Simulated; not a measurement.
# Cs2InAgCl6 (Fm-3m): G0W0 under other settings

A base run on Cs2InAgCl6 (Fm-3m), then changed inputs.

Main program and level: unnamed code; G0W0 on LDA, plane waves, PAW.

In doubt: one-shot GW on d or f shells is unsure, so the values of those runs are not to be relied on.

## (1) The structure

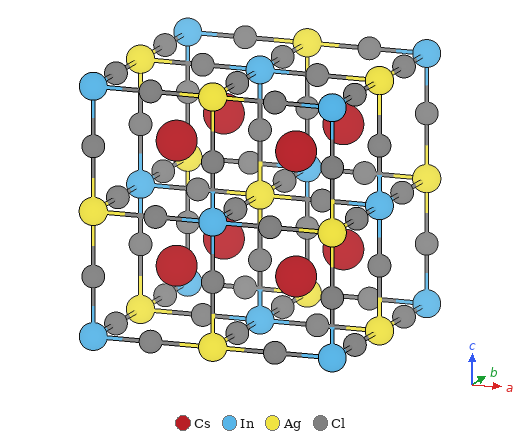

The starting structure, seen slightly off an axis (caesium red, indium blue, silver yellow, chlorine grey). This picture shows the conventional cell, with its axes. Some periodic images of atoms are drawn too.

The cell and positions come from the Crystallography Open Database and are kept as given unless a step says otherwise. Spin-orbit coupling is left out unless a step names it. The default PAW set here is soft_2. Its files were made with PBE.

## (2) The base run: 2×2×2 mesh, 1078 empty bands, screening to 140 eV

Now the one-shot GW correction: screening in the RPA, then the self-energy of the levels asked for.

input.yaml reads:

```yaml
crystal:
  lattice:
    - [0.0, 5.2345, 5.2345]
    - [5.2345, 0.0, 5.2345]
    - [5.2345, 5.2345, 0.0]
  atoms:
    - { symbol: Cs, position: [0.25, 0.25, 0.25] }
    - { symbol: Cs, position: [0.75, 0.75, 0.75] }
    - { symbol: In, position: [0.0, 0.0, 0.0] }
    - { symbol: Ag, position: [0.5, 0.5, 0.5] }
    - { symbol: Cl, position: [0.76021, 0.23979, 0.23979] }
    - { symbol: Cl, position: [0.23979, 0.76021, 0.23979] }
    - { symbol: Cl, position: [0.23979, 0.76021, 0.76021] }
    - { symbol: Cl, position: [0.76021, 0.23979, 0.76021] }
    - { symbol: Cl, position: [0.23979, 0.23979, 0.76021] }
    - { symbol: Cl, position: [0.76021, 0.76021, 0.23979] }
kpoints:
  mp_grid: { grid: [2, 2, 2] }
hamiltonian:
  xc: lda
scf:
  occupations: { method: fixed }
gw:
  n_empty_bands: 1078
  ecut_chi: 140.0
  qp_bands: [v3, c3]
  qp_kpoints: band_edges
  screening: { model: contour_deformation }
```

Started as:

```
$ dft run input.yaml --threads 3 --pin off --max-ram 92160MiB --backend cuda --events-out ev --progress --plain --runs-dir out --devices 1 --max-vram 13GiB  # rebuilt from the run's record
```

Numbers of over 12 decimals in the logs are rounded to 6 here.

Log:

```text
GPUs: using 1 of 1 available (devices: 1).
Engine: dft, x86_64-unknown-linux-gnu
Pseudopotentials: kind: paw
Pseudopotential: Cs, paw, valence charge 9, recommended cutoff 420 eV (normal), Cs.paw
Pseudopotential: In, paw, valence charge 13, recommended cutoff 420 eV (normal), In.paw
Pseudopotential: Ag, paw, valence charge 19, recommended cutoff 420 eV (normal), Ag.paw
Pseudopotential: Cl, paw, valence charge 7, recommended cutoff 420 eV (normal), Cl.paw
Functional definition: SPW92
  exchange = slater_x
  correlation = pw_c
device memory: the entry about to start is reckoned to put 4.2 GiB on a device that reports 37.1 GiB free (of which the cap on the GPU budget leaves the run 13.0 GiB)
GPU FFT provider: cuFFT
GPU libraries: cuBLAS 13.8.2, cuFFT 12.4.0, cuSOLVER 12.3.4
Crystal: 10 atoms, lattice volume = 286.850 Å³
Basis set: ecut = 420 eV, 5601 PW (Γ)
Bands: 56, of which v1, the nominal top of the filled ones, is band 46 counted from 1 (45 counted from 0)
Symmetry: 48 space group operations
Space group: Fm-3m (ITA 225), of the structure as read, at distance tolerance 6.6e-5 Å
k-points: 3 of 8
Non-local potential: Cs, projectors of the file, l = 0: 3, l = 1: 2, l = 2: 2, l = 3: 2
Non-local potential: In, projectors of the file, l = 0: 2, l = 1: 2, l = 2: 2, l = 3: 2
Non-local potential: Ag, projectors of the file, l = 0: 3, l = 1: 2, l = 2: 2, l = 3: 1
Non-local potential: Cl, projectors of the file, l = 0: 2, l = 1: 2, l = 2: 2
PAW form: soft (Blöchl's): semilocal exchange-correlation on the pseudo side does not see the compensation charge
PAW frozen core: Cs, regenerated for the run's functional, and the local potential with it (the file was generated under x = pbe(κ = 0.804, μ = 0.219515), c = pbe(β = 0.066725))
PAW frozen core: In, regenerated for the run's functional, and the local potential with it (the file was generated under x = pbe(κ = 0.804, μ = 0.219515), c = pbe(β = 0.066725))
PAW frozen core: Ag, regenerated for the run's functional, and the local potential with it (the file was generated under x = pbe(κ = 0.804, μ = 0.219515), c = pbe(β = 0.066725))
PAW frozen core: Cl, regenerated for the run's functional, and the local potential with it (the file was generated under x = pbe(κ = 0.804, μ = 0.219515), c = pbe(β = 0.066725))
PAW one-centre angular grid: Cs, 194 points (default); XC on 64 Gauss nodes
PAW one-centre angular grid: In, 590 points (default); XC on 64 Gauss nodes
PAW one-centre angular grid: Ag, 590 points (default); XC on 64 Gauss nodes
PAW one-centre angular grid: Cl, 110 points (default); XC on 64 Gauss nodes
Initial density: superposition of atomic densities (neutral atoms: chi_scale 0, normalization atom), corrected by the library's trained network
[...]
NSCF: frozen V_eff on 1 k-points
SCF converged after 8 iterations
Free energy (F): -30203.185192 eV
Harris-Foulkes:  -30203.185192 eV  (|F-HF|=8.62e-10)
Internal energy: -30203.185192 eV  (E = F + TS)
E sigma→0 (E₀):  -30203.185192 eV
Fermi energy:    3.881655 eV
--- Per-component energies (eV) ---
  E_band       = -694.908528
  E_kinetic    = 2023.401503
  E_local      = -7609.461684  (includes V_loc(G=0)·N_el)
  E_nonlocal   = 710.133141
  E_hartree    = 3128.816065
  E_xc         = -1374.261770
  E_vxc        = -1312.758952  (∫ρ·V_xc dr)
  E_paw        = -21350.761251  (= ΣΔE_a)
  E_vpaw       = -763.855374  (= ΣTr[D̂ρ^β])
  E_aug_tail   = 0.000893  (compensation charges beyond the density's cutoff)
  E_ewald      = -5733.745495
  E_core_change = 2.693407  (= ΣΔE_core)
  E_smearing   = -0.000000  (= −TS)
  E_closure    = -0.000000  (closes the sum)
  Σ components = -30203.185192   (vs F -30203.185192, Δ=0.00e0)
--- Band table (eV) ---
  k-point 0: bands = [... 42 lower, 2.9985, 2.9985, 3.8817, 3.8817, 4.7634, 8.7429, 8.8880, 8.8880, ... 6 higher]
  k-point 1: bands = [... 42 lower, 2.7888, 2.7888, 3.3152, 3.3152, 6.6723, 7.4939, 9.9815, 10.2059, ... 6 higher]
  k-point 2: bands = [... 42 lower, 2.9269, 2.9269, 2.9809, 3.8780, 7.3409, 9.3126, 10.1160, 10.1308, ... 6 higher]
--- G₀W₀: contour deformation, 7 samples at zero and on the imaginary axis and 2 off it, 8 q-points, 1078 empty bands' worth ---
  eigenvalues of the whole cell's RPA ε∞ on this k-mesh (on a slab, of 1 + 4πα/V) = 4.2898, 4.2898, 4.2898; static W/v taken at q = 0 is 0.233113
  bands read: the sum over 1124 bands ends inside a degenerate multiplet in 1 slot, whose members it reads at an even weight; the widest, k=1: bands 1124 to 1125 (counted from 1) at 1/2 each
  gw.qp_kpoints: band_edges: 3 of 3 stored k-points solved, in 1 pass; an edge of the gap read off the rows below is read off those points alone
  `?` marks the rows in doubt; gw_qp.tsv's column doubts and the gw_qp event give each row's grounds
    ik  band        ε_KS         Σx   Σc(E_QP)       V_xc       Z   E_QP_lin       E_QP  E_QP is
     0    44      2.9985   -21.2619     3.0859   -16.9818  0.7457     1.7621     1.8042  root
     0    45      3.8817   -28.4710     3.4722   -24.1628  0.7440     3.0238     3.0457  root
     0    46      3.8817   -28.4710     3.4722   -24.1628  0.7440     3.0238     3.0457  root
     0    47      4.7634   -10.0366    -3.9329   -14.8159  0.7918     5.6265     5.6098  root
     0    48      8.7429    -4.7188    -3.8673    -9.4271  0.8190     9.6024     9.5839  root
     0    49      8.8880    -6.1850    -4.0888   -11.1289  0.8041     9.7653     9.7430  root
     1    44      2.7888   -21.1377     3.0052   -16.9855  0.7452     1.6025     1.6419  root
     1    45      3.3152   -27.8048     3.7421   -23.1501  0.7365     2.3763     2.4026  root
[...]
2    45      2.9809   -21.2024     3.0777   -16.9320  0.7457     1.7461     1.7883  root
     2    46      3.8780   -28.4642     3.4613   -24.1714  0.7442     3.0250     3.0464  root
     2    47      7.3409   -13.6975    -3.7758   -18.3301  0.7622     8.1871     8.1977  root
     2    48      9.3126   -10.9479    -4.9578   -16.8495  0.7647    10.3013    10.2565  root
     2    49     10.1160    -5.5394    -3.9224   -10.3511  0.8105    11.0260    11.0053  root ?
```

It took 15 s on 1 × NVIDIA H100 80GB HBM3 (shared by 6 runs) with 3 threads of AMD EPYC 7R13 (Zen 3), shared host; peak memory 2.2 GiB; 23 s of CPU time.

Reading the cycles: dr2 is the Hartree energy of the density residual (eV), the measure of convergence; HF is the Harris–Foulkes estimate of the energy, which meets the free energy F at convergence.

This step gave:

```yaml
bands_summed: 1124
rpa_eps_infinity_on_this_mesh_eigenvalues: 4.290, 4.290, 4.290
plane_waves_in_the_screening_matrix: 1067
q_points_in_the_mesh: 8
g0w0_gap_on_the_mesh: 2.563 eV
k_of_the_valence_top: 0, -0.5, -0.5
k_of_the_conduction_bottom: 0, 0, 0
starting_gap_on_the_mesh: 0.8817 eV
z_at_the_valence_top: 0.7442
z_at_the_conduction_bottom: 0.7918
least_direct_g0w0_gap_on_the_computed_points: 2.564 eV
```

The gap on the mesh goes from 0.88 eV to 2.56 eV, a correction of +1.68 eV. Between the two edge states, bare exchange in place of the xc potential would open the gap by 9.07 eV, and correlation takes back 7.39 eV.

## (3) Variant: low screening cutoff

Edit input.yaml of step 2 so:

```diff
@@ -23,4 +23,4 @@
 gw:
-  n_empty_bands: 1078
-  ecut_chi: 140.0
+  n_empty_bands: 856
+  ecut_chi: 55
   qp_bands: [v3, c3]
```

Log:

```text
GPUs: using 1 of 1 available (devices: 1).
[...]
GPU FFT provider: cuFFT
GPU libraries: cuBLAS 13.8.2, cuFFT 12.4.0, cuSOLVER 12.3.4
Crystal: 10 atoms, lattice volume = 286.850 Å³
Basis set: ecut = 420 eV, 5601 PW (Γ)
Bands: 56, of which v1, the nominal top of the filled ones, is band 46 counted from 1 (45 counted from 0)
Symmetry: 48 space group operations
[...]
k-points: 3 of 8
[...]
GPU buffer pool allocated for 125000 grid points (all kernels)
[...]
SCF iter   1: F=—  HF=-30203.227773 eV  |F-HF|=—  |Δ(HF+E_count)|=         —  Δρ=6.97e-3  dr2=1.31e-1  ethr=1.77e-3  ⟨swp⟩=5.0  Hψ=565  notcnv=0  defer=17
[...]
SCF iter   8: F=-30203.185192 eV  HF=-30203.185192 eV  |F-HF|=8.62e-10  |Δ(HF+E_count)|=   1.03e-8  Δρ=1.23e-6  dr2=5.84e-9  ethr=1.09e-10  ⟨swp⟩=16.7  Hψ=760  notcnv=0
SCF 1 converged in 8 iterations: F = -30203.185192 eV  dr2 = 5.84e-9
[...]
NSCF: frozen V_eff on 3 k-points
[...]
G₀W₀ screening: q 1/3
[... further progress lines ...]
[...]
SCF converged after 8 iterations
Free energy (F): -30203.185192 eV
[...]
Internal energy: -30203.185192 eV  (E = F + TS)
E sigma→0 (E₀):  -30203.185192 eV
Fermi energy:    3.881655 eV
[...]
--- Band table (eV) ---
  k-point 0: bands = [... 42 lower, 2.9985, 2.9985, 3.8817, 3.8817, 4.7634, 8.7429, 8.8880, 8.8880, ... 6 higher]
  k-point 1: bands = [... 42 lower, 2.7888, 2.7888, 3.3152, 3.3152, 6.6723, 7.4939, 9.9815, 10.2059, ... 6 higher]
  k-point 2: bands = [... 42 lower, 2.9269, 2.9269, 2.9809, 3.8780, 7.3409, 9.3126, 10.1160, 10.1308, ... 6 higher]
[...]
0    44      2.9985   -21.2619     3.3763   -16.9818  0.7526     2.0706     2.0946  root
     0    45      3.8817   -28.4710     3.6513   -24.1628  0.7526     3.2131     3.2248  root
     0    46      3.8817   -28.4710     3.6513   -24.1628  0.7526     3.2131     3.2248  root
     0    47      4.7634   -10.0366    -3.7695   -14.8159  0.7957     5.7937     5.7732  root
     0    48      8.7429    -4.7188    -3.8667    -9.4271  0.8193     9.6030     9.5845  root
     0    49      8.8880    -6.1850    -4.0348   -11.1289  0.8047     9.8187     9.7971  root
     1    44      2.7888   -21.1377     3.2871   -16.9855  0.7525     1.8981     1.9238  root
     1    45      3.3152   -27.8048     3.9122   -23.1501  0.7442     2.5555     2.5727  root
[...]
2    46      3.8780   -28.4642     3.6399   -24.1714  0.7528     3.2136     3.2250  root
     2    47      7.3409   -13.6975    -3.5271   -18.3301  0.7685     8.4443     8.4465  root
     2    48      9.3126   -10.9479    -4.7473   -16.8495  0.7690    10.5358    10.4670  root
     2    49     10.1160    -5.5394    -3.8635   -10.3511  0.8118    11.0849    11.0641  root
```

The job ended after 13 s (1 × NVIDIA H100 80GB HBM3 (shared by 6 runs) with 3 threads; peak memory 1.7 GiB; 18 s of CPU time).

Against the base:

| setting | base | variant |
| --- | --- | --- |
| empty bands | 1078 | 856 |
| screening cutoff (eV) | 140.0 | 55 |

| quantity | variant | base |
| --- | --- | --- |
| starting gap on the mesh | 0.882 | 0.882 |
| G0W0 gap on the mesh | 2.548 | 2.563 |
| least direct G0W0 gap on the computed points | 2.548 | 2.564 |
| Z at the valence top | 0.753 | 0.744 |
| Z at the conduction bottom | 0.796 | 0.792 |

## (4) Outcome

```json
{"base": "2.56 eV, 15 s", "low screening cutoff": "2.55 eV, 13 s"}
```

In words: Low screening cutoff: the gap moves by −0.02 eV; such settings are too crude to quote. The variant differs from the base in empty bands and screening cutoff together, so the change can't be laid to one of them. All runs here use a coarse mesh and modest cutoffs; they test settings and are not final values. The 2×2×2 mesh is coarse for this cell (its supercell is 15 Å along the shortest edge). The RPA ε∞ on it, from the LDA start, is 4.29; such meshes misread the long-range screening, most where the gap is narrow. A d shell, filled or nearly so, lies near the gap. One-shot GW converges very slowly in bands there, not always from below, and on a semilocal start the gap tends to come out low; starts rich in exact exchange can overshoot instead. The many-body steps are scalar-relativistic: spin-orbit coupling is not in them.

[Paths, hosts, dates, memory and timing lines, banners, echoed tables and standing remarks are left out of the program output.]

[Logs are printed without paths, hosts, clocks, repeated set-up lines and the standing remarks that a program may print on its own settings, such as how far it seeks lower states.]

[Runs of the session that timed out or met a known fault of the program may be left out.]

[Cells called generated may have been cut or substituted from an entry of the Crystallography Open Database or the Materials Project.]

[Hosts, paths, dates, database ids (printed as entryN), source tags and the programs' standing remarks are cut or masked in the printed files.]
